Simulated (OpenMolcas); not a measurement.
**Co³⁺: multiconfigurational calculation**

Co³⁺, among 6 point charges of −1.76 e at 2.04 Å, trigonal prism (D3h), axial distortion 0.87, whose field is part of the energies. Computed at this level: state-averaged SS-CASPT2, IPEA shift 0.25, imaginary shift 0.1 hartree, closed shells 3s 3p correlated, active space 6 electrons in the shell 3d, basis ANO-RCC-VDZP, DKH2 scalar Hamiltonian, spin-orbit coupling by RASSI with atomic mean-field integrals (OpenMolcas).

Input:
```
&GATEWAY
Coord
1

Co 0.0 0.0 0.0
Basis=ANO-RCC-VDZP
Group=NoSym
NoMove
AngMom=0.0 0.0 0.0
AMFI
XField
6 Angstrom 0
1.383890 0.000000 1.498815 -1.760000
-0.691945 1.198484 1.498815 -1.760000
-0.691945 -1.198484 1.498815 -1.760000
1.383890 0.000000 -1.498815 -1.760000
-0.691945 1.198484 -1.498815 -1.760000
-0.691945 -1.198484 -1.498815 -1.760000
&SEWARD
&RASSCF
FileOrb=start.orb
Symmetry=1
Spin=5
nActEl=6 0 0
Inactive=9
Ras2=5
CIRoot=5 5 1
SDav=5
CIMx=300
Iter=120 100
PrWF=0.3
OrbListing=Nothing
MaxOrb=0
>>> COPY $Project.JobIph JOB001
&RASSCF
FileOrb=start.orb
Symmetry=1
Spin=3
nActEl=6 0 0
Inactive=9
Ras2=5
CIRoot=45 45 1
SDav=45
CIMx=300
Iter=120 100
PrWF=0.3
OrbListing=Nothing
MaxOrb=0
>>> COPY $Project.JobIph JOB002
&RASSCF
FileOrb=start.orb
Symmetry=1
Spin=1
nActEl=6 0 0
Inactive=9
Ras2=5
CIRoot=50 50 1
SDav=50
CIMx=300
Iter=120 100
PrWF=0.3
OrbListing=Nothing
MaxOrb=0
>>> COPY $Project.JobIph JOB003
&RASSI
NrOfJobIphs=3 5 45 50
1 2 3 4 5
1 2 3 4 5 6 7 8 9 10 11 12 13 14 15 16 17 18 19 20 21 22 23 24 25 26 27
28 29 30 31 32 33 34 35 36 37 38 39 40 41 42 43 44 45
1 2 3 4 5 6 7 8 9 10 11 12 13 14 15 16 17 18 19 20 21 22 23 24 25 26 27
28 29 30 31 32 33 34 35 36 37 38 39 40 41 42 43 44 45 46 47 48 49 50
IphNames
JOB001
JOB002
JOB003
EJob
SpinOrbit
DIPRint=1.0
SOCoupling=1000.0
Subsets=2
Property=9
'ANGMOM' 1 'ANGMOM' 2 'ANGMOM' 3 'MLTPL  1' 1 'MLTPL  1' 2 'MLTPL  1' 3
'AMFI' 1 'AMFI' 2 'AMFI' 3
SOProperty=3
'ANGMOM' 1 'ANGMOM' 2 'ANGMOM' 3
>>> COPY JOB001 $Project.JobIph
&CASPT2
Multistate=5 1 2 3 4 5
NoMult
Frozen=5
IPEA=0.25
Imaginary=0.1
MaxIter=60
WThr=0.0 0.3 0.05
PrWF=0.5
NoMix
>>> COPY JOB002 $Project.JobIph
&CASPT2
Multistate=45 1 2 3 4 5 6 7 8 9 10 11 12 13 14 15 16 17 18 19 20 21 22
23 24 25 26 27 28 29 30 31 32 33 34 35 36 37 38 39 40 41 42 43 44 45
NoMult
Frozen=5
IPEA=0.25
Imaginary=0.1
MaxIter=60
WThr=0.0 0.3 0.05
PrWF=0.5
NoMix
>>> COPY JOB003 $Project.JobIph
&CASPT2
Multistate=50 1 2 3 4 5 6 7 8 9 10 11 12 13 14 15 16 17 18 19 20 21 22
23 24 25 26 27 28 29 30 31 32 33 34 35 36 37 38 39 40 41 42 43 44 45 46
47 48 49 50
NoMult
Frozen=5
IPEA=0.25
Imaginary=0.1
MaxIter=60
WThr=0.0 0.3 0.05
PrWF=0.5
NoMix
```

The file start.orb holds starting orbitals from an earlier step. A driver script formed the levels outside the program, from RASSI's spin-orbit matrix and the CASPT2 energies (for multi-state variants, the effective Hamiltonian), averaged over the components of each term or state. The log and the time are those of the CASPT2 step.

Command:
```bash
OMP_NUM_THREADS=1 MOLCAS_MEM=1689 MOLCAS_PROJECT=a pymolcas a.inp > a.log  # once for each step of the input, in one work folder
```

Log (extracts):
```
--- CASPT2 ---
Orbital specifications:
      -----------------------

      Symmetry species                           1
                                                 a
      Frozen orbitals                            5
      Inactive orbitals                          4
      Active orbitals                            5
      Secondary orbitals                        20
      Deleted orbitals                           0
      Number of basis functions                 34
Type of calculation                        SS-CASPT2
      Fock operator                              state-specific
      IPEA shift                                 0.25
      Real shift                                 0.00
      Imaginary shift                            0.10
      The input orbitals will be transformed to quasi-canonical
Reference energy:       -1398.0901720690
      E2 (Non-variational):      -0.3114482648
      Shift correction:          -0.0000936795
      E2 (Variational):          -0.3115419443
      Total energy:           -1398.4017140133
      Residual norm:              0.0000005316
      Reference weight:           0.95578
      Contributions to the CASPT2 correlation energy
      Active & Virtual Only:         -0.0952278685
      One Inactive Excited:          -0.1502665497
      Two Inactive Excited:          -0.0659538465
Reference energy:       -1398.0901720689
      E2 (Non-variational):      -0.3118079962
      Shift correction:          -0.0000941703
      E2 (Variational):          -0.3119021665
      Total energy:           -1398.4020742354
      Residual norm:              0.0000005334
      Reference weight:           0.95566
      Contributions to the CASPT2 correlation energy
      Active & Virtual Only:         -0.0953363772
      One Inactive Excited:          -0.1503770915
      Two Inactive Excited:          -0.0660945275
::    CASPT2 Root  1     Total energy:  -1398.40171401
::    CASPT2 Root  2     Total energy:  -1398.40207424
::    CASPT2 Root  3     Total energy:  -1398.36683650
::    CASPT2 Root  4     Total energy:  -1398.36255414
::    CASPT2 Root  5     Total energy:  -1398.36255413
--- CASPT2 ---
Orbital specifications:
      -----------------------

      Symmetry species                           1
                                                 a
      Frozen orbitals                            5
      Inactive orbitals                          4
      Active orbitals                            5
      Secondary orbitals                        20
      Deleted orbitals                           0
      Number of basis functions                 34
Type of calculation                        SS-CASPT2
      Fock operator                              state-specific
      IPEA shift                                 0.25
      Real shift                                 0.00
      Imaginary shift                            0.10
      The input orbitals will be transformed to quasi-canonical
Reference energy:       -1397.9659312655
      E2 (Non-variational):      -0.3202048769
      Shift correction:          -0.0001043150
      E2 (Variational):          -0.3203091919
      Total energy:           -1398.2862404574
      Residual norm:              0.0000006067
      Reference weight:           0.95409
      Contributions to the CASPT2 correlation energy
      Active & Virtual Only:         -0.0974554321
      One Inactive Excited:          -0.1573675298
      Two Inactive Excited:          -0.0653819150
Reference energy:       -1397.9659312649
      E2 (Non-variational):      -0.3202047861
      Shift correction:          -0.0001043074
      E2 (Variational):          -0.3203090935
      Total energy:           -1398.2862403584
      Residual norm:              0.0000006067
      Reference weight:           0.95409
      Contributions to the CASPT2 correlation energy
      Active & Virtual Only:         -0.0974553265
      One Inactive Excited:          -0.1573675342
      Two Inactive Excited:          -0.0653819254
::    CASPT2 Root  1     Total energy:  -1398.28624046
::    CASPT2 Root  2     Total energy:  -1398.28624036
::    CASPT2 Root  3     Total energy:  -1398.28343838
::    CASPT2 Root  4     Total energy:  -1398.28343333
::    CASPT2 Root  5     Total energy:  -1398.28067529
::    CASPT2 Root  6     Total energy:  -1398.28077831
::    CASPT2 Root  7     Total energy:  -1398.28174794
::    CASPT2 Root  8     Total energy:  -1398.27910524
::    CASPT2 Root  9     Total energy:  -1398.27909058
::    CASPT2 Root 10     Total energy:  -1398.27064814
::    CASPT2 Root 11     Total energy:  -1398.27064745
::    CASPT2 Root 12     Total energy:  -1398.27010016
::    CASPT2 Root 13     Total energy:  -1398.27006926
::    CASPT2 Root 14     Total energy:  -1398.27595893
::    CASPT2 Root 15     Total energy:  -1398.26638421
::    CASPT2 Root 16     Total energy:  -1398.26637227
::    CASPT2 Root 17     Total energy:  -1398.25513062
::    CASPT2 Root 18     Total energy:  -1398.25513048
::    CASPT2 Root 19     Total energy:  -1398.25956513
::    CASPT2 Root 20     Total energy:  -1398.25956532
::    CASPT2 Root 21     Total energy:  -1398.25246022
::    CASPT2 Root 22     Total energy:  -1398.24692637
::    CASPT2 Root 23     Total energy:  -1398.24584970
::    CASPT2 Root 24     Total energy:  -1398.24584983
::    CASPT2 Root 25     Total energy:  -1398.24134257
::    CASPT2 Root 26     Total energy:  -1398.24139895
::    CASPT2 Root 27     Total energy:  -1398.24333033
::    CASPT2 Root 28     Total energy:  -1398.24337916
::    CASPT2 Root 29     Total energy:  -1398.23122680
::    CASPT2 Root 30     Total energy:  -1398.23122179
--- CASPT2 ---
Orbital specifications:
      -----------------------

      Symmetry species                           1
                                                 a
      Frozen orbitals                            5
      Inactive orbitals                          4
      Active orbitals                            5
      Secondary orbitals                        20
      Deleted orbitals                           0
      Number of basis functions                 34
Type of calculation                        SS-CASPT2
      Fock operator                              state-specific
      IPEA shift                                 0.25
      Real shift                                 0.00
      Imaginary shift                            0.10
      The input orbitals will be transformed to quasi-canonical
Reference energy:       -1397.9176956526
      E2 (Non-variational):      -0.3183788532
      Shift correction:          -0.0001032037
      E2 (Variational):          -0.3184820568
      Total energy:           -1398.2361777095
      Residual norm:              0.0000002055
      Reference weight:           0.95368
      Contributions to the CASPT2 correlation energy
      Active & Virtual Only:         -0.0956895640
      One Inactive Excited:          -0.1644606569
      Two Inactive Excited:          -0.0582286323
Reference energy:       -1397.9148790822
      E2 (Non-variational):      -0.3185285427
      Shift correction:          -0.0000932530
      E2 (Variational):          -0.3186217957
      Total energy:           -1398.2335008779
      Residual norm:              0.0000000617
      Reference weight:           0.95417
      Contributions to the CASPT2 correlation energy
      Active & Virtual Only:         -0.0950050914
      One Inactive Excited:          -0.1656441139
      Two Inactive Excited:          -0.0578793374
::    CASPT2 Root  1     Total energy:  -1398.23617771
::    CASPT2 Root  2     Total energy:  -1398.23350088
::    CASPT2 Root  3     Total energy:  -1398.23350028
::    CASPT2 Root  4     Total energy:  -1398.22654613
::    CASPT2 Root  5     Total energy:  -1398.22649812
::    CASPT2 Root  6     Total energy:  -1398.22858601
::    CASPT2 Root  7     Total energy:  -1398.22858406
::    CASPT2 Root  8     Total energy:  -1398.22480601
::    CASPT2 Root  9     Total energy:  -1398.22481252
::    CASPT2 Root 10     Total energy:  -1398.22237578
::    CASPT2 Root 11     Total energy:  -1398.21272638
::    CASPT2 Root 12     Total energy:  -1398.21277859
::    CASPT2 Root 13     Total energy:  -1398.20915490
::    CASPT2 Root 14     Total energy:  -1398.20914133
::    CASPT2 Root 15     Total energy:  -1398.19966364
::    CASPT2 Root 16     Total energy:  -1398.19951288
::    CASPT2 Root 17     Total energy:  -1398.20745050
::    CASPT2 Root 18     Total energy:  -1398.20747367
::    CASPT2 Root 19     Total energy:  -1398.19755879
::    CASPT2 Root 20     Total energy:  -1398.19755872
::    CASPT2 Root 21     Total energy:  -1398.18795601
::    CASPT2 Root 22     Total energy:  -1398.18789888
::    CASPT2 Root 23     Total energy:  -1398.19129414
::    CASPT2 Root 24     Total energy:  -1398.18288915
::    CASPT2 Root 25     Total energy:  -1398.18288902
::    CASPT2 Root 26     Total energy:  -1398.17869859
::    CASPT2 Root 27     Total energy:  -1398.18290330
::    CASPT2 Root 28     Total energy:  -1398.18277521
::    CASPT2 Root 29     Total energy:  -1398.16485868
::    CASPT2 Root 30     Total energy:  -1398.15797151
```

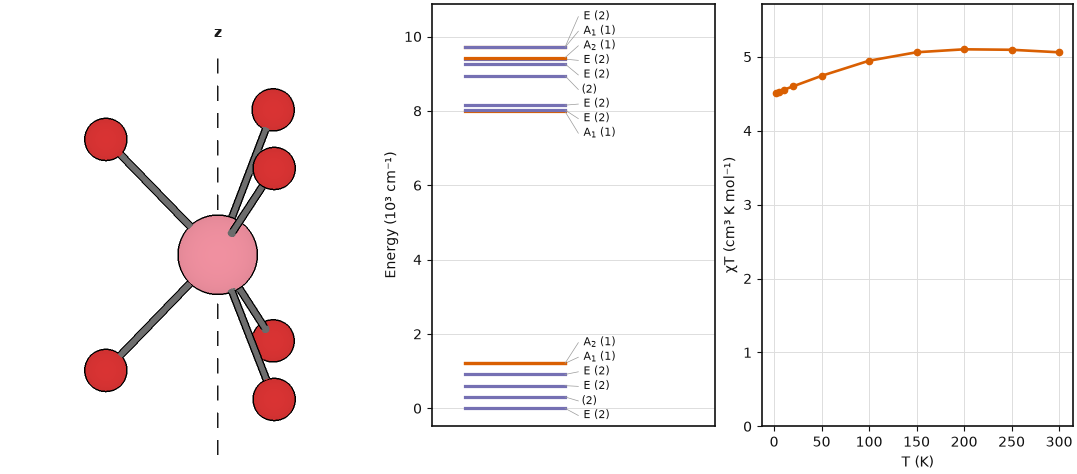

**Figure 1.** Co³⁺ (3d⁶) among 6 point charges of −1.76 e at 2.04 Å, arranged as: trigonal prism (D3h), axial distortion 0.87, with its levels and susceptibility. Labels give the representation in O, Td, D4 or D3 as the site allows (double group for half-integer spin) where it could be assigned and, in brackets, the degeneracy; spin-free states, where drawn, share the zero of the spin-orbit levels. Powder susceptibility by Van Vleck's formula. The ground level is E, doubly degenerate, 100 % from states of spin multiplicity 5. Its principal g values are 0.00, 0.00 and 12.00, easy-axis. The next level lies at 306 cm⁻¹. χT is 4.51 cm³ K mol⁻¹ at 2 K and 5.06 at 300 K, an effective moment of 6.36 μB.

Key numbers:

- outcome: converged
- energy of the lowest spin-free term: −1398.40189 hartree
- energy of the lowest spin-orbit level: −1398.40493 hartree
- CASPT2 correlation energy: −0.3117 hartree
- largest spread among components of a term: 79.1 cm⁻¹
- lowest reference weight: 0.947
- hardware: 1 CPU thread, shared host
- wall time: 9.8 s

Notes:

The components of ⁵E, which symmetry makes degenerate, are split by 79 cm⁻¹ in CASPT2. This is an artefact; the levels of such states rest on averages and are uncertain by about as much. Caveats: point charges lack covalency, field too small at true ligand charges; small active space favours high spin, ground spin may be wrong.
